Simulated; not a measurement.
# Single-point calculation of CHSi (part 1 of 2)

- system: CHSi (slab, 48 atoms in the cell)
- method: DFT PBE+D3(BJ), scalar-relativistic, plane waves, PAW, no spin polarisation

The structure derives from an entry of the Crystallography Open Database. It belongs to a series of runs on one base structure; here: the slab at its places in the relaxed adsorbed structure.

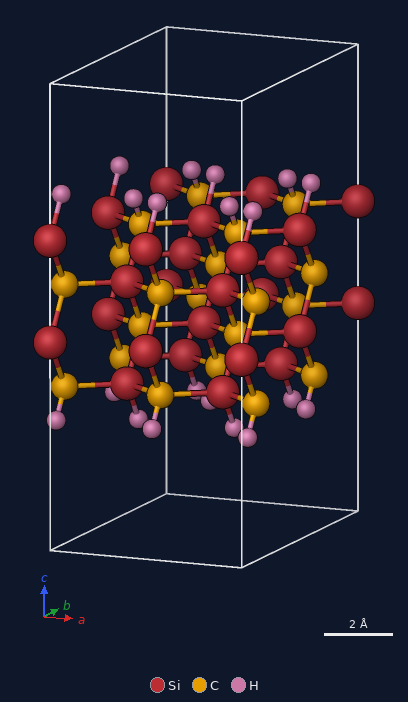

*The input geometry (ball-and-stick view of the cell of the calculation, with the vacuum cut short, seen slightly off an axis).*

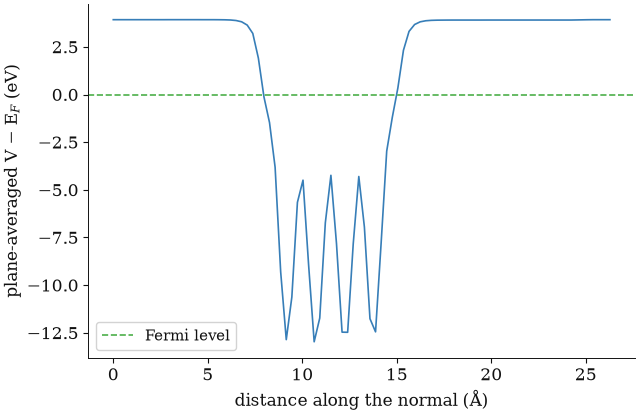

*Plane average of the electrostatic potential energy of an electron across the cell, from the Fermi level.*

The vacuum level lies 3.91 eV above the Fermi level.

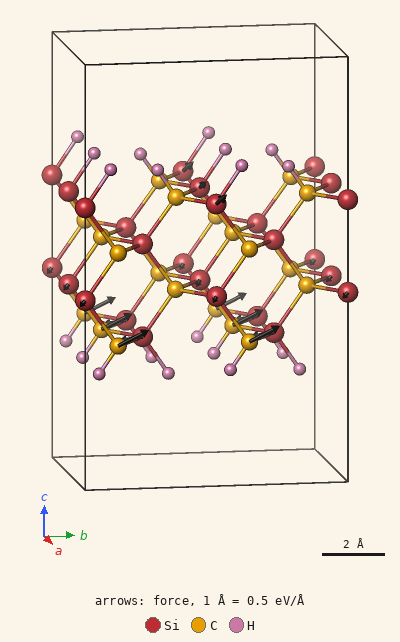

*Forces on the atoms as black arrows (ball-and-stick view of the cell of the calculation, with the vacuum cut short, seen slightly off an axis); the smallest are left out.*

The largest act on C5, C7 (0.57 eV/Å); C6, C8 (0.57 eV/Å); Si1, Si3, Si4 (0.41 eV/Å); Si2 (0.40 eV/Å), among others. Atoms are counted from 1 in the order of the input and aren't labelled in the picture. The geometry is not a stationary point of this energy.

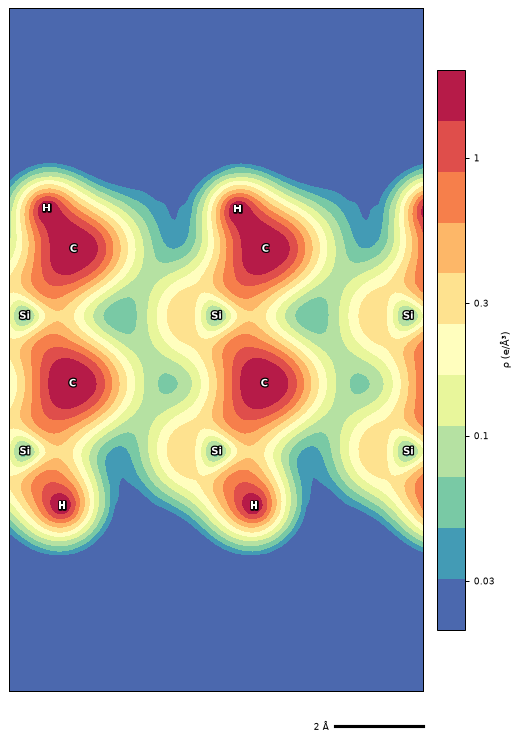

*Valence charge density (pseudo) on the (100) plane of the calculation cell, a cut from vacuum to vacuum.*

C–H (1.10 Å): ρ is about 1.8 e/Å³ halfway. Si–H (1.50 Å): ρ at the midpoint is about 0.73 e/Å³. Si–C (1.88 Å): ρ is about 0.89 e/Å³ halfway. The density dies away to nearly zero in the vacuum. In a PAW calculation such maps are meaningful between the atoms, not at the nuclei.

The input that produced these results follows, with the program's output.

**The input**
```yaml
crystal:
  lattice:
    - [6.1499993395, 0.0, 0.0]
    - [0.0, 8.6974124746, 0.0]
    - [0.0, 0.0, 26.5695096577]
  atoms:
    - { symbol: Si, position: [0.25, 0.75, 0.3453490559] }
    - { symbol: Si, position: [0.25, 0.25, 0.3453490559] }
    - { symbol: Si, position: [0.75, 0.75, 0.3453490559] }
    - { symbol: Si, position: [0.75, 0.25, 0.3453490559] }
    - { symbol: C, position: [0.5, 0.125, 0.3453490559] }
    - { symbol: C, position: [0.5, 0.625, 0.3453490559] }
    - { symbol: C, position: [0.0, 0.125, 0.3453490559] }
    - { symbol: C, position: [0.0, 0.625, 0.3453490559] }
    - { symbol: Si, position: [0.5, 0.5, 0.4032161319] }
    - { symbol: Si, position: [0.5, 0.0, 0.4032161319] }
    - { symbol: Si, position: [0.0, 0.5, 0.4032161319] }
    - { symbol: Si, position: [0.0, 0.0, 0.4032161319] }
    - { symbol: C, position: [0.75, 0.875, 0.4032161319] }
    - { symbol: C, position: [0.75, 0.375, 0.4032161319] }
    - { symbol: C, position: [0.25, 0.875, 0.4032161319] }
    - { symbol: C, position: [0.25, 0.375, 0.4032161319] }
    - { symbol: Si, position: [0.7499694251, 0.2495997333, 0.461039985] }
    - { symbol: Si, position: [0.749944958, 0.7497606246, 0.4610406408] }
    - { symbol: Si, position: [0.2500412948, 0.249502944, 0.4609862065] }
    - { symbol: Si, position: [0.2500381536, 0.7497960156, 0.4610267781] }
    - { symbol: C, position: [7.64272e-05, 0.625268274, 0.46121539] }
    - { symbol: C, position: [4.638e-06, 0.1251515817, 0.4611757585] }
    - { symbol: C, position: [0.4999006835, 0.6252630426, 0.4611743783] }
    - { symbol: C, position: [0.5000027009, 0.1251223117, 0.461172444] }
    - { symbol: Si, position: [2.1091e-05, -0.0004649469, 0.5188188053] }
    - { symbol: Si, position: [-0.0002820182, 0.4984103732, 0.5184571061] }
    - { symbol: Si, position: [0.4999571762, -0.0004458809, 0.5188363731] }
    - { symbol: Si, position: [0.500355544, 0.4987475249, 0.5185269725] }
    - { symbol: C, position: [0.2501041504, 0.3775616797, 0.5181139823] }
    - { symbol: C, position: [0.2499851114, 0.8777346947, 0.5180600059] }
    - { symbol: C, position: [0.7499649267, 0.3774564377, 0.518021049] }
    - { symbol: C, position: [0.7499918604, 0.877776594, 0.5180873223] }
    - { symbol: H, position: [0.2499854405, 0.8478169797, 0.2987978714] }
    - { symbol: H, position: [0.2500025165, 0.3478465363, 0.2988045482] }
    - { symbol: H, position: [0.7500146971, 0.8478255737, 0.2988006849] }
    - { symbol: H, position: [0.7499970027, 0.3477269036, 0.2987732692] }
    - { symbol: H, position: [0.499987628, 0.0528229005, 0.3113420388] }
    - { symbol: H, position: [0.5000238641, 0.5527718698, 0.3113536095] }
    - { symbol: H, position: [1.13354e-05, 0.0528156976, 0.311343652] }
    - { symbol: H, position: [-2.28918e-05, 0.5527092794, 0.3113683281] }
    - { symbol: H, position: [0.0001387309, 0.0968743727, 0.5654657578] }
    - { symbol: H, position: [0.0002920887, 0.595886617, 0.5654144404] }
    - { symbol: H, position: [0.4998561466, 0.0968936828, 0.565468936] }
    - { symbol: H, position: [0.4996620851, 0.5965637734, 0.5652838454] }
    - { symbol: H, position: [0.2502975518, 0.3046458965, 0.5520505092] }
    - { symbol: H, position: [0.2500140779, 0.8050882953, 0.5520542124] }
    - { symbol: H, position: [0.7491705319, 0.3073483497, 0.5526242661] }
    - { symbol: H, position: [0.7499441021, 0.805224267, 0.5521016974] }
basis:
  ecutwfc: 420
kpoints:
  mp_grid: { grid: [3, 2, 1] }
hamiltonian:
  xc: pbe
  dispersion: d3bj
scf:
  occupations: { method: gaussian, width: 0.05 }
output:
  forces: true
  eigenvalues: true
  write_density: true
  volumetric_format: npy
efield:
  axis: 3
  dipole_correction: true
  ramp_width: 0.04
```

Launched with:
```bash
dft run input.yaml --threads 4 --pin off --max-ram 10240MiB --backend cpu --events-out ev --progress --plain --runs-dir out
```

**What the program printed**
```
Engine: dft, x86_64-unknown-linux-gnu
Pseudopotentials: kind: paw
Pseudopotential: Si, paw, valence charge 4, recommended cutoff 420 eV (normal), Si.paw
Pseudopotential: C, paw, valence charge 4, recommended cutoff 420 eV (normal), C.paw
Pseudopotential: H, paw, valence charge 1, recommended cutoff 420 eV (normal), H.paw
Functional definition: PBE
  parameter kappa = 0.804
  parameter beta = 0.06672455060314922
  exchange = pbe_x(kappa = kappa, mu = beta*pi^2/3)
  correlation = pbe_c(beta = beta)
Crystal: 48 atoms, lattice volume = 1421.179 Å³
Basis set: ecut = 420 eV, 27813 PW (Γ), exchange–correlation on 90×120×360 points (8 copies of the dense FFT grid, shifted against one another)
Bands: 120, of which v1, the nominal top of the filled ones, is band 72 counted from 1 (71 counted from 0)
Symmetry: 1 space group operations
Space group: P1 (ITA 1), of the structure as read, at distance tolerance 1.1e-4 Å
k-points: 4 of 6 (time reversal used)
Non-local potential: Si, projectors of the file, l = 0: 2, l = 1: 2, l = 2: 2
Non-local potential: C, projectors of the file, l = 0: 2, l = 1: 2, l = 2: 1
Non-local potential: H, projectors of the file, l = 0: 2, l = 1: 1
PAW form: soft (Blöchl's): semilocal exchange-correlation on the pseudo side does not see the compensation charge
PAW one-centre angular grid: Si, 110 points (default); XC on 64 Gauss nodes
PAW one-centre angular grid: C, 110 points (default); XC on 64 Gauss nodes
PAW one-centre angular grid: H, 110 points (default); XC on 64 Gauss nodes
Initial density: superposition of atomic densities (neutral atoms: chi_scale 0, normalization atom), corrected by the library's trained network
Initial wavefunctions: pseudopotential atomic-orbital guess
Functional: x = pbe(κ = 0.804, μ = 0.2195149727645171), c = pbe(β = 0.06672455060314922)
SCF iter   1: F=—  HF=-14456.703090 eV  |F-HF|=—  |Δ(HF+E_count)|=         —  Δρ=2.54e-3  dr2=3.61e-1  ethr=1.77e-3  p=-0.003 e·Å  D=-3.33e-4 V/Å  ΔV_dip=0.01 eV  dr2_dipole=3.40e-5  V_vac-E_F(+/−)=3.58/3.57 eV  ⟨swp⟩=7.8  Hψ=2772  notcnv=0  defer=89
efield: sawtooth ramp at fractional position 0.9121 (placed from the atoms, in the widest stretch of the axis that holds none; the zero of the levels goes with the place), width 0.0400; the density the first Hamiltonian is built on has a dipole p = -0.003 e·Å; the dipole correction subtracts the counter field D = -3.33e-4 V/Å, which shifts the + side's vacuum level by +0.01 eV against the − side's; the planar-averaged density in the ramp window peaks in size at 9.7e-7 e/Å³
preconditioner: auto → Resta (q_TF=auto, 1.863 Å⁻¹)  ε∞=2.0  [insulator: Δε(μ)=2.313 eV  Ē_g=11.669 eV  σ=0.050 eV  W_gap=1.00  n_scr=152 (ndim 8)  ℏωp=11.8 eV  f_vac=0.649  D(μ)=0.00/eV (n_scr^D=0)  ε∞_Penn≈2.0  vacuum switching on, ρ_ref=9.9e-3 e/Å³]
SCF iter   2: F=—  HF=-14456.635466 eV  |F-HF|=—  |Δ(HF+E_count)|=   6.76e-2  Δρ=1.08e-3  dr2=2.62e-2  ethr=2.51e-4  p=0.004 e·Å  D=5.56e-4 V/Å  ΔV_dip=-0.01 eV  dr2_dipole=4.77e-6  V_vac-E_F(+/−)=3.94/3.95 eV  ⟨swp⟩=3.0  Hψ=731  notcnv=0  defer=168
SCF iter   3: F=—  HF=-14456.633233 eV  |F-HF|=—  |Δ(HF+E_count)|=   2.23e-3  Δρ=4.44e-4  dr2=2.09e-3  ethr=1.82e-5  p=0.003 e·Å  D=3.88e-4 V/Å  ΔV_dip=-0.01 eV  dr2_dipole=1.87e-6  V_vac-E_F(+/−)=3.89/3.90 eV  ⟨swp⟩=2.0  Hψ=519  notcnv=0  defer=168
SCF iter   4: F=—  HF=-14456.635070 eV  |F-HF|=—  |Δ(HF+E_count)|=   1.84e-3  Δρ=1.44e-4  dr2=2.49e-4  ethr=1.45e-6  p=0.006 e·Å  D=7.74e-4 V/Å  ΔV_dip=-0.02 eV  dr2_dipole=3.48e-6  V_vac-E_F(+/−)=3.90/3.92 eV  ⟨swp⟩=2.0  Hψ=583  notcnv=0  defer=168
SCF iter   5: F=—  HF=-14456.635245 eV  |F-HF|=—  |Δ(HF+E_count)|=   1.75e-4  Δρ=3.91e-5  dr2=2.44e-5  ethr=1.73e-7  p=0.004 e·Å  D=5.38e-4 V/Å  ΔV_dip=-0.01 eV  dr2_dipole=2.54e-6  V_vac-E_F(+/−)=3.91/3.92 eV  ⟨swp⟩=2.0  Hψ=598  notcnv=0  defer=168
SCF iter   6: F=—  HF=-14456.635097 eV  |F-HF|=—  |Δ(HF+E_count)|=   1.48e-4  Δρ=1.18e-5  dr2=7.37e-6  ethr=1.70e-8  p=0.006 e·Å  D=7.85e-4 V/Å  ΔV_dip=-0.02 eV  dr2_dipole=1.72e-6  V_vac-E_F(+/−)=3.91/3.93 eV  ⟨swp⟩=2.8  Hψ=862  notcnv=0  defer=170
SCF iter   7: F=—  HF=-14456.635097 eV  |F-HF|=—  |Δ(HF+E_count)|=   5.19e-7  Δρ=4.59e-6  dr2=4.27e-7  ethr=5.12e-9  p=0.005 e·Å  D=6.62e-4 V/Å  ΔV_dip=-0.02 eV  dr2_dipole=4.29e-8  V_vac-E_F(+/−)=3.91/3.93 eV  ⟨swp⟩=2.0  Hψ=453  notcnv=0  defer=170
SCF iter   8: F=-14456.635097 eV  HF=-14456.635097 eV  |F-HF|=1.33e-7  |Δ(HF+E_count)|=   5.10e-7  Δρ=1.63e-6  dr2=3.19e-8  ethr=6.94e-11  p=0.005 e·Å  D=6.79e-4 V/Å  ΔV_dip=-0.02 eV  dr2_dipole=1.14e-10  V_vac-E_F(+/−)=3.91/3.93 eV  ⟨swp⟩=26.5  Hψ=4172  notcnv=0
SCF 1 converged in 8 iterations: F = -14456.635097 eV  dr2 = 3.19e-8
  greatest PAW one-centre occupation: 0.649 electrons in one spin orbital (limit 2), on the C atom at site 30 (counted from 0), in its partial waves of l = 0
SCF converged after 8 iterations
Free energy (F): -14456.635097 eV
Harris-Foulkes:  -14456.635097 eV  (|F-HF|=1.33e-7)
Internal energy: -14456.635097 eV  (E = F + TS)
E sigma→0 (E₀):  -14456.635097 eV
Fermi energy:    -0.324267 eV
Dipole field:    D = 0.000684 V/Å  (p = 0.005374 e·Å, saw-weighted, corrected)
Work function:   Φ+ = 3.9074 eV   Φ− = 3.9256 eV
Levels:          The Fermi level and band energies are counted from a zero that moves with the ramp; work functions are not
```

Timing: the PBE+D3(BJ) single point behind this (48 atoms in its input) took 11 s of wall time on 4 threads of AMD EPYC 9R45 (Zen 5), with a peak memory of 2.8 GiB. The host was shared, so the time is rough. The program was a development build.
